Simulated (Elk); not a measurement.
## CmSe2: forms of DFT+U

Aim: see how the moments of CmSe2 follow the form and size of the Hubbard term.

Main program and level: Elk 11.2.3 (patched build); PBE; all-electron APW+lo, Dirac cores, scalar-relativistic bands with second-variational spin-orbit coupling.

### Step 1. Starting point

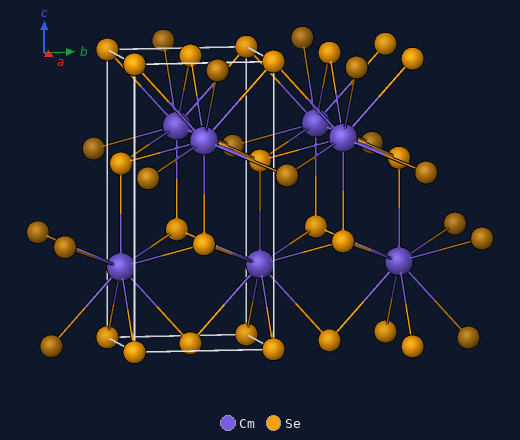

The starting structure, seen slightly off an axis (curium blue, selenium orange). 1×2×1 cells are drawn. Some periodic images of atoms are drawn too.

Structure file:

```cif
data_structure
_symmetry_space_group_name_H-M 'P4/nmm:1'
_symmetry_Int_Tables_number 129
_cell_length_a 4.0960
_cell_length_b 4.0960
_cell_length_c 8.3690
_cell_angle_alpha 90.000
_cell_angle_beta 90.000
_cell_angle_gamma 90.000
_cell_volume 140.41
loop_
_atom_site_label
_atom_site_type_symbol
_atom_site_symmetry_multiplicity
_atom_site_Wyckoff_symbol
_atom_site_fract_x
_atom_site_fract_y
_atom_site_fract_z
_atom_site_occupancy
Cm1 Cm 2 c 0.50000 0.00000 0.27000 1
Se1 Se 2 a 0.00000 0.00000 0.00000 1
Se2 Se 2 c 0.50000 0.00000 0.63000 1
```

### Step 2. No U

The run without a Hubbard term is the reference.

Moments are seeded by fields in the spheres (the last three columns under atoms), set against the wanted direction and reduced each loop.

elk.in

```
tasks
  0
  15

xctype
  20

rgkmax
  7.0

nempty
  12

swidth
  0.001

reducebf
  0.7

epsengy
  1e-05

maxscl
  150

lmaxi
  3

spinorb
  .true.

cmagz
  .true.

spinpol
  .true.

sppath
  './'

avec
  7.74031820647 0.00000000000 0.00000000000
  0.00000000000 7.74031820647 0.00000000000
  0.00000000000 0.00000000000 15.81511793699

atoms
  2
  'Cm.in'
  2
  0.5000000000 0.0000000000 0.2700000000   0.000000 0.000000 -0.750000
  0.0000000000 0.5000000000 0.7300000000   0.000000 0.000000 0.750000
  'Se.in'
  4
  0.0000000000 0.0000000000 0.0000000000   0.000000 0.000000 0.000000
  0.5000000000 0.5000000000 0.0000000000   0.000000 0.000000 0.000000
  0.5000000000 0.0000000000 0.6300000000   0.000000 0.000000 0.000000
  0.0000000000 0.5000000000 0.3700000000   0.000000 0.000000 0.000000

ngridk
  4 4 2
```

On the command line:

```bash
$ OMP_NUM_THREADS=16 elk
```

Numbers of over 12 decimals in the logs are rounded to 6 here.

Log:

```text
Warning(chksvso): spin-orbit splittings by the second variation are low [figures from our tests cut]: local-orbitals by j (lorbdm 7 and 8, zora) mend levels alone

--- INFO.OUT ---
┌─────────────────────────┐
│ Elk code version 11.2.3 │
└─────────────────────────┘

All units are atomic (Hartree, Bohr, etc.)

┌─────────────────────────────────────────────────┐
│ Ground-state run starting from atomic densities │
└─────────────────────────────────────────────────┘

Lattice vectors :
   7.740318206       0.000000000       0.000000000
   0.000000000       7.740318206       0.000000000
   0.000000000       0.000000000       15.81511794

Species : 1 (Cm)
 parameters loaded from : Cm.in
 name : curium
 nuclear charge    :   -96.00000000
 electronic charge :    96.00000000
 atomic mass :    450253.4561
 muffin-tin radius :    3.000000000
 number of radial points in muffin-tin :   1593
 inner part over the whole radius :   0.9921970442E-02
 number on inner part of muffin-tin    :   1148
 approximate nuclear radius :   0.1109296213E-03
 number of mesh points to nuclear radius :    609
 atomic positions (lattice), magnetic fields (Cartesian) :
  1 :   0.00000000  0.00000000  0.00000000    0.00000000  0.00000000 -0.75000000
  2 :   0.50000000  0.50000000  0.46000000    0.00000000  0.00000000  0.75000000

Species : 2 (Se)
 parameters loaded from : Se.in
 name : selenium
 nuclear charge    :   -34.00000000
 electronic charge :    34.00000000
 atomic mass :    143935.2749
 muffin-tin radius :    2.400000000
 number of radial points in muffin-tin :    993
 inner part over the whole radius :   0.9976188588E-02
 number on inner part of muffin-tin    :    703
 approximate nuclear radius :   0.7785908700E-04
 number of mesh points to nuclear radius :    342
 atomic positions (lattice), magnetic fields (Cartesian) :
  1 :   0.50000000  0.00000000  0.73000000    0.00000000  0.00000000  0.00000000
  2 :   0.00000000  0.50000000  0.73000000    0.00000000  0.00000000  0.00000000
  3 :   0.00000000  0.00000000  0.36000000    0.00000000  0.00000000  0.00000000
  4 :   0.50000000  0.50000000  0.10000000    0.00000000  0.00000000  0.00000000

Total number of atoms per unit cell :    6
Total muffin-tin volume :    457.8180142
 ratio of muffin-tin to unit cell volume :   0.4831731721

Spin treatment :
 spin-polarised
 spin-orbit coupling
 global magnetic field (Cartesian) :    0.000000000       0.000000000       0.000000000
 collinear magnetisation in z-direction

Number of Bravais lattice symmetries :   16
Number of crystal symmetries         :    8
Crystal has no inversion symmetry
Complex Hermitian eigensolver will be used

k-point grid :      4     4     2
k-point offset :    0.000000000       0.000000000       0.000000000
k-point set is reduced with full crystal symmetry group
Total number of k-points :       12

Muffin-tin radius times maximum |G+k| :    7.000000000
 using average radius
Maximum |G+k| for APW functions       :    2.692307692
Maximum (1/2)|G+k|²                   :    3.624260355
Maximum |G| for potential and density :    12.00000000
Constant for pseudocharge density :    9
 order of it for each species :   16  16
 order of it for pair densities of each species (exact exchange by exxq0 0: 16) :   13   8
Radial integration step length :    1

G-vector grid sizes :     30    30    63
Number of G-vectors :    27669

Maximum angular momentum used for
 APW functions            :    8
 outer part of muffin-tin :    6
 inner part of muffin-tin :    3

Number of empty states         :     72
Total number of valence states :    246
Total number of core states    :    228

Third-order local-orbitals added for an l without core states : T
Total number of local-orbitals :    134

Exchange-correlation functional :     20     0     0
 Perdew-Burke-Ernzerhof, Phys. Rev. Lett. 77, 3865 (1996)
 gradient requirement :    1
 generalised gradient approximation (GGA)

Smearing type :    3
 Fermi-Dirac
Smearing width :   0.1000000000E-02
Effective electronic temperature (K) :    315.7750248

Mixing type :    3
 Broyden mixing, J. Phys. A: Math. Gen. 17, L317 (1984)

Kohn-Sham potential initialised from atomic data

┌──────────────────────────────┐
│ Self-consistent loop started │
└──────────────────────────────┘

┌─────────────────┐
│ Loop number : 1 │
└─────────────────┘

Energies :
 Fermi                       :     0.133165
 sum of occupied eigenvalues :     -45403.949346436
 electron kinetic            :      88943.870312423
 core electron kinetic       :      87724.038989587
 Coulomb                     :     -160009.92583068
 Coulomb potential           :     -132503.01435760
 nuclear-nuclear             :     -5459.6410716932
 electron-nuclear            :     -176694.85295373
 Hartree                     :      22144.568194743
 Madelung                    :     -93758.418651882
 xc potential                :     -1843.9966628414
 xc effective B-field        :    -0.869432
 external B-field            :      0.000000
 exchange                    :     -1371.1950980970
 correlation                 :     -18.872185061804
 electron entropic           :    -0.47570924476237E-04
 total energy                :     -72456.122848991
 (external B-field energy excluded from total)

Density of states at Fermi energy :    11.06326604
 (states/Hartree/unit cell)

Estimated indirect band gap :   0.5997994199E-02
 from k-point 8 to k-point 1
Estimated direct band gap   :   0.2092793749E-01
 at k-point 8

Charges :
 core                        :    228.0000000
 valence                     :    100.0000000
 interstitial                :    9.741851461
 muffin-tins (core leakage)
  species : 1 (Cm)
   atom 1                    :    94.07333711     (  0.3685875666E-04)
   atom 2                    :    94.07333711     (  0.3685875666E-04)
  species : 2 (Se)
   atom 1                    :    32.36015755     (  0.5837850291E-04)
   atom 2                    :    32.36015755     (  0.5837850291E-04)
   atom 3                    :    32.69557961     (  0.5835004390E-04)
   atom 4                    :    32.69557961     (  0.5835004390E-04)
 total in muffin-tins        :    318.2581485
 total calculated charge     :    327.9989797
 total charge                :    328.0000000
 error                       :   0.1020328422E-02

Moments :
 interstitial                :   0.2780758093E-15
 muffin-tins
  species : 1 (Cm)
   atom 1                    :    6.413746628
   atom 2                    :   -6.413746628
  species : 2 (Se)
   atom 1                    :  -0.1543869965E-20
   atom 2                    :  -0.1543869965E-20
   atom 3                    :  -0.2433853842E-03
   atom 4                    :   0.2433853842E-03
 total in muffin-tins        :  -0.2664670784E-14
 total moment                :  -0.2386594975E-14

[... earlier loops left out ...]

┌──────────────────┐
│ Loop number : 28 │
└──────────────────┘

Energies :
 Fermi                       :     0.273275
 sum of occupied eigenvalues :     -45359.792060924
 electron kinetic            :      88950.347062213
 core electron kinetic       :      87725.330928459
 Coulomb                     :     -160014.39707639
 Coulomb potential           :     -132492.76523477
 nuclear-nuclear             :     -5459.6410716932
 electron-nuclear            :     -176713.90180904
 Hartree                     :      22159.145804346
 Madelung                    :     -93768.014459006
 xc potential                :     -1816.4946150307
 xc effective B-field        :    -0.879271
 external B-field            :      0.000000
 exchange                    :     -1371.4495461409
 correlation                 :     -18.873698921347
 electron entropic           :    -0.25784842996329E-04
 total energy                :     -72454.373285024
 (external B-field energy excluded from total)

Density of states at Fermi energy :    4.203951058
 (states/Hartree/unit cell)

Estimated indirect band gap :   0.9877397616E-02
 from k-point 8 to k-point 11
Estimated direct band gap   :   0.1951505693E-01
 at k-point 8

Charges :
 core                        :    228.0000000
 valence                     :    100.0000000
 interstitial                :    9.587725425
 muffin-tins (core leakage)
  species : 1 (Cm)
   atom 1                    :    94.19370832     (  0.3567478474E-04)
   atom 2                    :    94.19370832     (  0.3567478474E-04)
  species : 2 (Se)
   atom 1                    :    32.44582934     (  0.5781612712E-04)
   atom 2                    :    32.44582934     (  0.5781612712E-04)
   atom 3                    :    32.56659963     (  0.5851084244E-04)
   atom 4                    :    32.56659963     (  0.5851084244E-04)
 total in muffin-tins        :    318.4122746
 total calculated charge     :    327.9990411
 total charge                :    328.0000000
 error                       :   0.9588836584E-03

Moments :
 interstitial                :   0.8899966131E-15
 muffin-tins
  species : 1 (Cm)
   atom 1                    :    6.460387661
   atom 2                    :   -6.460387661
  species : 2 (Se)
   atom 1                    :  -0.8171768520E-21
   atom 2                    :  -0.8171768520E-21
   atom 3                    :   0.5099971726E-02
   atom 4                    :  -0.5099971726E-02
 total in muffin-tins        :  -0.4442626822E-14
 total moment                :  -0.3552630209E-14

┌──────────────────────────────┐
│ Self-consistent loop stopped │
└──────────────────────────────┘

Wrote STATE.OUT
```

The job ended after 4.4 min (16 threads of Arm Neoverse N1, shared host; peak memory 3.5 GiB; 80 min of CPU time).

Spin moment in the muffin-tin sphere by atom:

| atom | spin moment in the muffin-tin sphere (μB) |
| --- | --- |
| Cm1 | 6.46 |
| Cm2 | -6.46 |
| Se3 | 0.00 |
| Se4 | 0.00 |
| Se5 | 0.01 |
| Se6 | -0.01 |

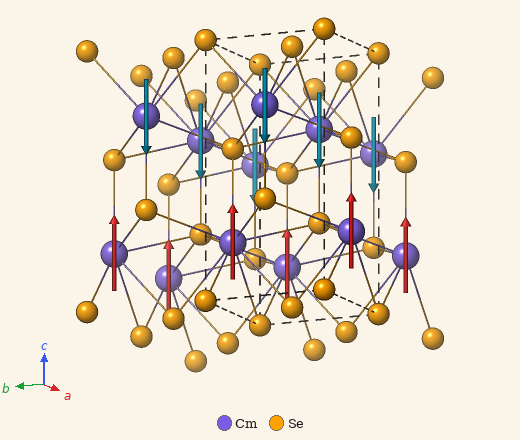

Spin moment in the muffin-tin sphere as arrows, the longest 6.46 μB. Up and down stand for the sign. Arrows give size and sign along the axis of quantisation, drawn up and down the page. The two directions have two colours. 2×2×1 cells are drawn. Some periodic images of atoms are drawn too.

Read from the output:

```
density of states at the Fermi level : 0.1545 states/eV/cell
moment between the spheres           : 0 μB
magnetization                        : 0 μB
final state                          : antiferromagnetic
```

After 28 cycles the largest moment stands at 6.46 μB.

Orbital moment <L> in the sphere by atom:

| atom | x (μB) | y (μB) | z (μB) | size |
| --- | --- | --- | --- | --- |
| Cm1 | 0.000 | 0.000 | 0.228 | 0.228 |
| Cm2 | 0.000 | 0.000 | -0.228 | 0.228 |
| Se3 | 0.000 | 0.000 | 0.000 | 0.000 |
| Se4 | 0.000 | 0.000 | 0.000 | 0.000 |
| Se5 | 0.000 | 0.000 | -0.005 | 0.005 |
| Se6 | 0.000 | 0.000 | 0.005 | 0.005 |

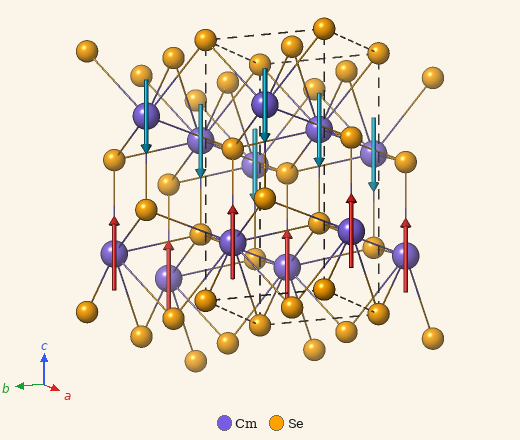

Orbital moment <L> in the sphere as arrows, the longest 0.228 μB. The two directions have two colours. 2×2×1 cells are drawn. Some periodic images of atoms are drawn too.

[end of part 1 of 2]

[Logs and program files are shortened in this print: banners, set-up blocks, solver, clock and traceback lines can be left out without a mark of their own.]

[Logs are printed without paths, hosts, clocks, repeated set-up lines and the standing remarks that a program may print on its own settings, such as how far it seeks lower states.]

[Hosts, paths, dates, database ids (printed as entryN), source tags and the programs' standing remarks are cut or masked in the printed files.]

[Where a cell is said to come from a database of computed structures, the database is the Materials Project.]
